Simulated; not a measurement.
# HfH2: a test of stability by relaxation, part 3 of 3

This session takes HfH2 and sets out to relax the cell, break the symmetry and see whether a relaxation comes back and disturb the structure and relax it again.

DFT PBE, scalar-relativistic, plane waves, PAW.

## (9) Relaxation of the disturbed structure

Input file input.yaml:

```yaml
crystal:
  lattice:
    - [-1.6981746958, 1.703321707, 2.3715928096]
    - [1.6748827366, -1.6439548069, 2.3046126637]
    - [1.8432974909, 1.7890776021, -2.3234866094]
  atoms:
    - { symbol: Hf, position: [-0.0035696846, -0.018947252, -0.0309678423] }
    - { symbol: H, position: [0.7658105658, 0.2721942134, 0.5159509598] }
    - { symbol: H, position: [0.2377591188, 0.7467530386, 0.5150168825] }
basis:
  ecutwfc: 420
kpoints:
  mp_grid: { grid: [14, 14, 14] }
hamiltonian:
  xc: pbe
scf:
  occupations: { method: gaussian, width: 0.15 }
output:
  forces: true
  stress: true
  eigenvalues: true
  write_density: true
  write_potential: true
  elf: true
  volumetric_format: npy
relax:
  adjacent_minimum: "off"
  f_tol: 0.01
  max_steps: 80
  cell: { stress_tol: 0.1 }
```

Command:

```console
dft run input.yaml --threads 1 --pin off --max-ram 2560MiB --backend cpu --events-out ev --progress --plain --runs-dir out
```

What it wrote:

```text
Warning: RAYON_NUM_THREADS=1 ignored (pool sized by the plan → 1); use --threads N
Engine: dft, aarch64-unknown-linux-gnu
Pseudopotentials: kind: paw
Pseudopotential: Hf, paw, valence charge 26, recommended cutoff 420 eV (normal), Hf.paw
Pseudopotential: H, paw, valence charge 1, recommended cutoff 420 eV (normal), H.paw
Functional definition: PBE
  parameter kappa = 0.804
  parameter beta = 0.06672455060314922
  exchange = pbe_x(kappa = kappa, mu = beta*pi^2/3)
  correlation = pbe_c(beta = beta)
Crystal: 3 atoms, lattice volume = 28.673 Å³
Basis set: ecut = 420 eV, 559 PW (Γ), exchange–correlation on 48×48×48 points (8 copies of the dense FFT grid, shifted against one another)
Bands: 18, of which v1, the nominal top of the filled ones, is band 14 counted from 1 (13 counted from 0)
Symmetry: 1 space group operations
Space group: P1 (ITA 1), of the structure as read, at distance tolerance 3.1e-5 Å
k-points: 1376 of 2744 (time reversal used)
Non-local potential: Hf, projectors of the file, l = 0: 3, l = 1: 2, l = 2: 2, l = 3: 3
Non-local potential: H, projectors of the file, l = 0: 2, l = 1: 1
PAW form: soft (Blöchl's): semilocal exchange-correlation on the pseudo side does not see the compensation charge
PAW one-centre angular grid: Hf, 590 points (default); XC on 64 Gauss nodes
PAW one-centre angular grid: H, 110 points (default); XC on 64 Gauss nodes
Initial density: superposition of atomic densities (neutral atoms: chi_scale 0, normalization atom), corrected by the library's trained network
Initial wavefunctions: pseudopotential atomic-orbital guess
Functional: x = pbe(κ = 0.804, μ = 0.2195149727645171), c = pbe(β = 0.06672455060314922)
SCF iter   1: F=—  HF=-15754.351820 eV  |F-HF|=—  |Δ(HF+E_count)|=         —  Δρ=2.67e-3  dr2=1.12e-3  ethr=1.77e-3  ⟨swp⟩=4.1  Hψ=98868  notcnv=0
preconditioner: auto → Kerker (q_TF=auto, 2.718 Å⁻¹)  [metal: Δε(μ)=0.005 eV  Ē_g=18.366 eV  σ=0.150 eV  W_gap=0.02  n_scr=14 (ndim 8)  ℏωp=35.4 eV  f_vac=0.000  D(μ)=0.68/eV (n_scr^D=0)]
SCF iter   2: F=—  HF=-15754.352338 eV  |F-HF|=—  |Δ(HF+E_count)|=   5.18e-4  Δρ=1.66e-3  dr2=4.94e-4  ethr=3.99e-6  ⟨swp⟩=2.1  Hψ=41099  notcnv=0
SCF iter   3: F=—  HF=-15754.352526 eV  |F-HF|=—  |Δ(HF+E_count)|=   1.88e-4  Δρ=2.79e-4  dr2=2.02e-5  ethr=1.76e-6  ⟨swp⟩=2.9  Hψ=40055  notcnv=0
SCF iter   4: F=—  HF=-15754.352510 eV  |F-HF|=—  |Δ(HF+E_count)|=   1.56e-5  Δρ=1.75e-4  dr2=6.30e-6  ethr=7.20e-8  ⟨swp⟩=2.0  Hψ=44055  notcnv=0
SCF iter   5: F=—  HF=-15754.352513 eV  |F-HF|=—  |Δ(HF+E_count)|=   2.90e-6  Δρ=5.54e-5  dr2=8.53e-7  ethr=2.25e-8  ⟨swp⟩=2.5  Hψ=44438  notcnv=0
SCF iter   6: F=-15754.352513 eV  HF=-15754.352513 eV  |F-HF|=1.19e-8  |Δ(HF+E_count)|=   9.26e-8  Δρ=1.33e-5  dr2=5.62e-8  ethr=3.57e-10  ⟨swp⟩=6.8  Hψ=172137  notcnv=0
SCF 1 converged in 6 iterations: F = -15754.352513 eV  dr2 = 5.62e-8
relax step   1: F+E_penalty+E_count = -15754.35251339 eV  Δ(F+E_penalty+E_count) = +0.000e0 eV  max|allowed force component| = 9.078e-1 eV/Å  Δτ_max = 0.0000 Å  P = -9.144 GPa  Ω = 28.673 Å³  (6 SCF iters, dr2 threshold 1.00e-7 eV, accepted)
Crystal: 3 atoms, lattice volume = 25.273 Å³
Basis set: ecut = 420 eV, 507 PW (Γ), exchange–correlation on 48×48×48 points (8 copies of the dense FFT grid, shifted against one another)
Initial density: handed on by an earlier stage of this run
Initial wavefunctions: those handed on with the density
iter 1 solved again at ethr=3.67e-4 eV; its pass at ethr=3.10e-3 eV (dr2=1.03e-1 eV) is discarded
SCF iter   1: F=—  HF=-15754.532363 eV  |F-HF|=—  |Δ(HF+E_count)|=         —  Δρ=2.88e-2  dr2=1.03e-1  ethr=3.67e-4  ⟨swp⟩=1.0  Hψ=141731  notcnv=0
preconditioner: auto → Kerker (q_TF=auto, 2.775 Å⁻¹)  [metal: Δε(μ)=0.003 eV  Ē_g=18.560 eV  σ=0.150 eV  W_gap=0.01  n_scr=12 (ndim 8)  ℏωp=37.7 eV  f_vac=0.000  D(μ)=0.60/eV (n_scr^D=0)]
SCF iter   2: F=—  HF=-15754.503040 eV  |F-HF|=—  |Δ(HF+E_count)|=   2.93e-2  Δρ=1.46e-2  dr2=3.06e-2  ethr=3.67e-4  ⟨swp⟩=3.0  Hψ=49141  notcnv=0
SCF iter   3: F=—  HF=-15754.495015 eV  |F-HF|=—  |Δ(HF+E_count)|=   8.02e-3  Δρ=3.54e-3  dr2=3.18e-3  ethr=1.09e-4  ⟨swp⟩=2.0  Hψ=45367  notcnv=0
SCF iter   4: F=—  HF=-15754.491720 eV  |F-HF|=—  |Δ(HF+E_count)|=   3.30e-3  Δρ=2.08e-3  dr2=9.81e-4  ethr=1.13e-5  ⟨swp⟩=2.0  Hψ=44085  notcnv=0
SCF iter   5: F=—  HF=-15754.491514 eV  |F-HF|=—  |Δ(HF+E_count)|=   2.06e-4  Δρ=4.15e-4  dr2=4.59e-5  ethr=3.50e-6  ⟨swp⟩=2.4  Hψ=41792  notcnv=0
SCF iter   6: F=—  HF=-15754.491516 eV  |F-HF|=—  |Δ(HF+E_count)|=   1.71e-6  Δρ=1.07e-4  dr2=2.91e-6  ethr=1.64e-7  ⟨swp⟩=2.0  Hψ=44053  notcnv=0
SCF iter   7: F=-15754.491515 eV  HF=-15754.491515 eV  |F-HF|=8.25e-8  |Δ(HF+E_count)|=   5.64e-7  Δρ=2.54e-5  dr2=1.59e-7  ethr=1.07e-9  ⟨swp⟩=7.0  Hψ=184762  notcnv=0
SCF 2 converged in 7 iterations: F = -15754.491515 eV  dr2 = 1.59e-7
relax step   2: F+E_penalty+E_count = -15754.49151539 eV  Δ(F+E_penalty+E_count) = -1.390e-1 eV  max|allowed force component| = 2.330e-1 eV/Å  Δτ_max = 0.1110 Å  P = +6.822 GPa  Ω = 25.273 Å³  energy of the carried Pulay correction = +3.987e-3 eV  (7 SCF iters, dr2 threshold 3.00e-7 eV, accepted)
Crystal: 3 atoms, lattice volume = 26.632 Å³
Basis set: ecut = 420 eV, 537 PW (Γ), exchange–correlation on 48×48×48 points (8 copies of the dense FFT grid, shifted against one another)
iter 1 solved again at ethr=4.33e-5 eV; its pass at ethr=3.10e-3 eV (dr2=1.21e-2 eV) is discarded
SCF iter   1: F=—  HF=-15754.523073 eV  |F-HF|=—  |Δ(HF+E_count)|=         —  Δρ=8.62e-3  dr2=1.23e-2  ethr=4.33e-5  ⟨swp⟩=1.3  Hψ=143735  notcnv=0
preconditioner: auto → Kerker (q_TF=auto, 2.751 Å⁻¹)  [metal: Δε(μ)=0.000 eV  Ē_g=18.664 eV  σ=0.150 eV  W_gap=0.00  n_scr=12 (ndim 8)  ℏωp=36.7 eV  f_vac=0.000  D(μ)=0.53/eV (n_scr^D=0)]
SCF iter   2: F=—  HF=-15754.519729 eV  |F-HF|=—  |Δ(HF+E_count)|=   3.34e-3  Δρ=4.44e-3  dr2=3.61e-3  ethr=4.33e-5  ⟨swp⟩=2.7  Hψ=45859  notcnv=0
SCF iter   3: F=—  HF=-15754.518858 eV  |F-HF|=—  |Δ(HF+E_count)|=   8.71e-4  Δρ=1.26e-3  dr2=4.22e-4  ethr=1.29e-5  ⟨swp⟩=2.0  Hψ=37478  notcnv=0
SCF iter   4: F=—  HF=-15754.518426 eV  |F-HF|=—  |Δ(HF+E_count)|=   4.32e-4  Δρ=6.75e-4  dr2=9.41e-5  ethr=1.51e-6  ⟨swp⟩=2.0  Hψ=44091  notcnv=0
SCF iter   5: F=—  HF=-15754.518417 eV  |F-HF|=—  |Δ(HF+E_count)|=   8.82e-6  Δρ=1.75e-4  dr2=6.80e-6  ethr=3.36e-7  ⟨swp⟩=2.0  Hψ=43809  notcnv=0
SCF iter   6: F=—  HF=-15754.518416 eV  |F-HF|=—  |Δ(HF+E_count)|=   6.20e-7  Δρ=5.22e-5  dr2=7.87e-7  ethr=2.43e-8  ⟨swp⟩=2.0  Hψ=44048  notcnv=0
SCF iter   7: F=-15754.518416 eV  HF=-15754.518416 eV  |F-HF|=1.08e-7  |Δ(HF+E_count)|=   6.81e-8  Δρ=1.40e-5  dr2=5.52e-8  ethr=1.07e-9  ⟨swp⟩=10.9  Hψ=209864  notcnv=0
SCF 3 converged in 7 iterations: F = -15754.518416 eV  dr2 = 5.52e-8
  Residual-converged pass: ⟨swp⟩=1.0  Hψ=30277  notcnv=0  max |occ|·‖R‖ = 7.1e-9 eV (tolerance 1.0e-8 eV)  dr2=5.52e-8  dr2_onsite=1.42e-7  max |Δocc| = 2.9e-10
relax step   3: F+E_penalty+E_count = -15754.51841611 eV  Δ(F+E_penalty+E_count) = -2.690e-2 eV  max|allowed force component| = 7.474e-2 eV/Å  Δτ_max = 0.0263 Å  P = -1.505 GPa  Ω = 26.632 Å³  energy of the carried Pulay correction = +2.334e-3 eV  (7 SCF iters, dr2 threshold 3.00e-7 eV, accepted)
[... 11 lines left out ...]
relax step   4: F+E_penalty+E_count = -15754.52236458 eV  Δ(F+E_penalty+E_count) = -3.948e-3 eV  max|allowed force component| = 3.284e-3 eV/Å  Δτ_max = 0.0134 Å  P = +0.015 GPa  Ω = 26.330 Å³  energy of the carried Pulay correction = +2.695e-3 eV  (6 SCF iters, dr2 threshold 3.00e-7 eV, accepted)
[... 10 lines left out ...]
relax step   5: F+E_penalty+E_count = -15754.52325055 eV  Δ(F+E_penalty+E_count) = -8.860e-4 eV  max|allowed force component| = 6.448e-4 eV/Å  Δτ_max = 0.0048 Å  P = +0.005 GPa  Ω = 26.329 Å³  energy of the carried Pulay correction = +2.696e-3 eV  (4 SCF iters, dr2 threshold 3.00e-7 eV, accepted)
Crystal: 3 atoms, lattice volume = 26.306 Å³
iter 1 solved again at ethr=5.60e-6 eV; its pass at ethr=3.10e-3 eV (dr2=1.57e-3 eV) is discarded
SCF iter   1: F=—  HF=-15754.526169 eV  |F-HF|=—  |Δ(HF+E_count)|=         —  Δρ=3.40e-3  dr2=1.52e-3  ethr=5.60e-6  ⟨swp⟩=2.4  Hψ=169681  notcnv=0
preconditioner: auto → Kerker (q_TF=auto, 2.757 Å⁻¹)  [metal: Δε(μ)=0.012 eV  Ē_g=18.625 eV  σ=0.150 eV  W_gap=0.04  n_scr=12 (ndim 8)  ℏωp=36.9 eV  f_vac=0.000  D(μ)=0.48/eV (n_scr^D=0)]
SCF iter   2: F=—  HF=-15754.526094 eV  |F-HF|=—  |Δ(HF+E_count)|=   7.45e-5  Δρ=2.09e-3  dr2=6.70e-4  ethr=5.43e-6  ⟨swp⟩=1.0  Hψ=24768  notcnv=0
SCF iter   3: F=—  HF=-15754.526043 eV  |F-HF|=—  |Δ(HF+E_count)|=   5.10e-5  Δρ=2.36e-4  dr2=6.65e-6  ethr=2.39e-6  ⟨swp⟩=2.0  Hψ=28947  notcnv=0
SCF iter   4: F=—  HF=-15754.526054 eV  |F-HF|=—  |Δ(HF+E_count)|=   1.14e-5  Δρ=6.74e-5  dr2=7.60e-7  ethr=2.38e-8  ⟨swp⟩=2.2  Hψ=45675  notcnv=0
SCF iter   5: F=-15754.526053 eV  HF=-15754.526053 eV  |F-HF|=1.42e-8  |Δ(HF+E_count)|=   1.41e-6  Δρ=3.44e-5  dr2=1.76e-7  ethr=1.07e-9  ⟨swp⟩=13.0  Hψ=267238  notcnv=0
SCF 6 converged in 5 iterations: F = -15754.526053 eV  dr2 = 1.76e-7
relax step   6: F+E_penalty+E_count = -15754.52605292 eV  Δ(F+E_penalty+E_count) = -2.802e-3 eV  max|allowed force component| = 2.564e-4 eV/Å  Δτ_max = 0.0007 Å  P = -0.032 GPa  Ω = 26.306 Å³  energy of the carried Pulay correction = +2.723e-3 eV  (5 SCF iters, dr2 threshold 3.00e-7 eV, accepted)
Crystal: 3 atoms, lattice volume = 26.181 Å³
Basis set: ecut = 420 eV, 503 PW (Γ), exchange–correlation on 48×48×48 points (8 copies of the dense FFT grid, shifted against one another)
iter 1 solved again at ethr=2.07e-5 eV; its pass at ethr=3.10e-3 eV (dr2=5.79e-3 eV) is discarded
SCF iter   1: F=—  HF=-15754.526184 eV  |F-HF|=—  |Δ(HF+E_count)|=         —  Δρ=5.83e-3  dr2=5.57e-3  ethr=2.07e-5  ⟨swp⟩=2.6  Hψ=181438  notcnv=0
preconditioner: auto → Kerker (q_TF=auto, 2.759 Å⁻¹)  [metal: Δε(μ)=0.015 eV  Ē_g=18.625 eV  σ=0.150 eV  W_gap=0.06  n_scr=12 (ndim 8)  ℏωp=37.0 eV  f_vac=0.000  D(μ)=0.43/eV (n_scr^D=0)]
SCF iter   2: F=—  HF=-15754.525595 eV  |F-HF|=—  |Δ(HF+E_count)|=   5.89e-4  Δρ=3.63e-3  dr2=2.53e-3  ethr=1.99e-5  ⟨swp⟩=1.0  Hψ=24768  notcnv=0
SCF iter   3: F=—  HF=-15754.525135 eV  |F-HF|=—  |Δ(HF+E_count)|=   4.60e-4  Δρ=4.26e-4  dr2=1.77e-5  ethr=9.03e-6  ⟨swp⟩=2.0  Hψ=28970  notcnv=0
SCF iter   4: F=—  HF=-15754.525166 eV  |F-HF|=—  |Δ(HF+E_count)|=   3.13e-5  Δρ=2.07e-4  dr2=6.61e-6  ethr=6.31e-8  ⟨swp⟩=3.0  Hψ=56294  notcnv=0
SCF iter   5: F=—  HF=-15754.525159 eV  |F-HF|=—  |Δ(HF+E_count)|=   7.11e-6  Δρ=7.10e-5  dr2=8.73e-7  ethr=2.36e-8  ⟨swp⟩=3.0  Hψ=54528  notcnv=0
```

It took 11 min on 1 thread of Arm Neoverse V1, shared host.

Time ran out before the run ended; nothing from it is used below.

## (10) The disturbance

All atoms moved at random, sigma 0.25 Å a component, cell strained at random, sigma 0.03. Displacements in the unstrained cell, with the mean shift removed:

```csv
atom,ux (Å),uy (Å),uz (Å)
Hf1,-0.266,-0.094,-0.138
H2,0.112,-0.093,-0.001
H3,0.153,0.187,0.139
```

Strain (xx, yy, zz, yz, xz, xy; engineering shear): (0.0253, 0.0449, 0.0024, 0.0278, -0.0088, 0.0012).

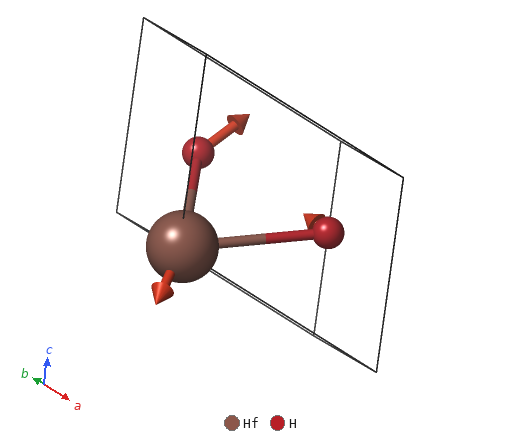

The displacements as arrows, enlarged. Each atom of the cell is drawn once.

## (11) Single point of the disturbed structure

Input file input.yaml:

```yaml
crystal:
  lattice:
    - [-1.7982521915, 1.8529035061, 2.1912682701]
    - [1.7792658315, -1.7931138912, 2.1274345039]
    - [1.8002635877, 1.7951252875, -2.1428195355]
  atoms:
    - { symbol: Hf, position: [-0.0588399738, -0.1081021373, -0.1028531592] }
    - { symbol: H, position: [0.7229883585, 0.2818926396, 0.505409811] }
    - { symbol: H, position: [0.3358516154, 0.8262094977, 0.5974433482] }
basis:
  ecutwfc: 420
kpoints:
  mp_grid: { grid: [14, 14, 14] }
hamiltonian:
  xc: pbe
scf:
  occupations: { method: gaussian, width: 0.15 }
output:
  forces: true
  stress: true
  eigenvalues: true
```

Command:

```console
dft run input.yaml --threads 1 --pin off --max-ram 2560MiB --backend cpu --events-out ev --progress --plain --runs-dir out
```

What it wrote:

```text
Warning: RAYON_NUM_THREADS=1 ignored (pool sized by the plan → 1); use --threads N
Engine: dft, aarch64-unknown-linux-gnu
Pseudopotentials: kind: paw
Pseudopotential: Hf, paw, valence charge 26, recommended cutoff 420 eV (normal), Hf.paw
Pseudopotential: H, paw, valence charge 1, recommended cutoff 420 eV (normal), H.paw
Functional definition: PBE
  parameter kappa = 0.804
  parameter beta = 0.06672455060314922
  exchange = pbe_x(kappa = kappa, mu = beta*pi^2/3)
  correlation = pbe_c(beta = beta)
Crystal: 3 atoms, lattice volume = 28.192 Å³
Basis set: ecut = 420 eV, 561 PW (Γ), exchange–correlation on 48×48×48 points (8 copies of the dense FFT grid, shifted against one another)
Bands: 18, of which v1, the nominal top of the filled ones, is band 14 counted from 1 (13 counted from 0)
Symmetry: 1 space group operations
Space group: P1 (ITA 1), of the structure as read, at distance tolerance 3.0e-5 Å
k-points: 1376 of 2744 (time reversal used)
Non-local potential: Hf, projectors of the file, l = 0: 3, l = 1: 2, l = 2: 2, l = 3: 3
Non-local potential: H, projectors of the file, l = 0: 2, l = 1: 1
PAW form: soft (Blöchl's): semilocal exchange-correlation on the pseudo side does not see the compensation charge
PAW one-centre angular grid: Hf, 590 points (default); XC on 64 Gauss nodes
PAW one-centre angular grid: H, 110 points (default); XC on 64 Gauss nodes
Initial density: superposition of atomic densities (neutral atoms: chi_scale 0, normalization atom), corrected by the library's trained network
Initial wavefunctions: pseudopotential atomic-orbital guess
Functional: x = pbe(κ = 0.804, μ = 0.2195149727645171), c = pbe(β = 0.06672455060314922)
SCF iter   1: F=—  HF=-15753.455048 eV  |F-HF|=—  |Δ(HF+E_count)|=         —  Δρ=4.93e-3  dr2=6.50e-3  ethr=1.77e-3  ⟨swp⟩=4.2  Hψ=99990  notcnv=0
preconditioner: auto → Kerker (q_TF=auto, 2.725 Å⁻¹)  [metal: Δε(μ)=0.001 eV  Ē_g=18.268 eV  σ=0.150 eV  W_gap=0.00  n_scr=12 (ndim 8)  ℏωp=35.7 eV  f_vac=0.000  D(μ)=0.39/eV (n_scr^D=0)]
SCF iter   2: F=—  HF=-15753.454430 eV  |F-HF|=—  |Δ(HF+E_count)|=   6.18e-4  Δρ=3.15e-3  dr2=2.96e-3  ethr=2.32e-5  ⟨swp⟩=1.5  Hψ=36703  notcnv=0
SCF iter   3: F=—  HF=-15753.453954 eV  |F-HF|=—  |Δ(HF+E_count)|=   4.76e-4  Δρ=5.84e-4  dr2=8.14e-5  ethr=1.06e-5  ⟨swp⟩=2.6  Hψ=38637  notcnv=0
SCF iter   4: F=—  HF=-15753.453914 eV  |F-HF|=—  |Δ(HF+E_count)|=   4.02e-5  Δρ=3.82e-4  dr2=2.99e-5  ethr=2.91e-7  ⟨swp⟩=2.0  Hψ=44083  notcnv=0
SCF iter   5: F=—  HF=-15753.453905 eV  |F-HF|=—  |Δ(HF+E_count)|=   8.43e-6  Δρ=1.41e-4  dr2=5.18e-6  ethr=1.07e-7  ⟨swp⟩=2.0  Hψ=34413  notcnv=0
SCF iter   6: F=—  HF=-15753.453905 eV  |F-HF|=—  |Δ(HF+E_count)|=   7.47e-8  Δρ=3.42e-5  dr2=3.56e-7  ethr=1.85e-8  ⟨swp⟩=2.2  Hψ=34395  notcnv=0
```

Wall time 61 s (1 thread of Arm Neoverse V1, shared host).

It was stopped at the time limit.

## (12) Summary of results

What follows sums up all 3 parts. Changes of volume or cell count from the first structure of part 1.

| quantity | value |
| --- | --- |
| relaxed cell (conventional) | a = 3.491 Å, b = 3.491 Å, c = 4.308 Å, α = 90.00°, β = 90.00°, γ = 90.00° |
| space group (0.01 Å) | I4/mmm (No. 139) |
| volume | 8.75 Å³/atom |
| formation energy (elements from runs with the same settings, not shown) | -0.47 eV/atom |
| all atoms moved at random, sigma 0.4 A a component, cell strained at random, sigma 0.03 | converged, pressure 7.8 GPa, gap on the mesh none (metal) |
| all atoms moved at random, sigma 0.1 A a component, cell strained at random, sigma 0.03 | converged, pressure -9.1 GPa, gap on the mesh none (metal) |
| all atoms moved at random, sigma 0.1 A a component, cell strained at random, sigma 0.03; relaxed back | timeout |
| all atoms moved at random, sigma 0.25 A a component, cell strained at random, sigma 0.03 | timeout |

In words: The volume hardly moved (-0.5 %). Test of stability by relaxation, step 7: one relaxation did not finish, so whether it returns stays open. Test of stability by relaxation, step 10: this part did not finish, so it gives no result. The runs treat Hf without spin-orbit coupling.
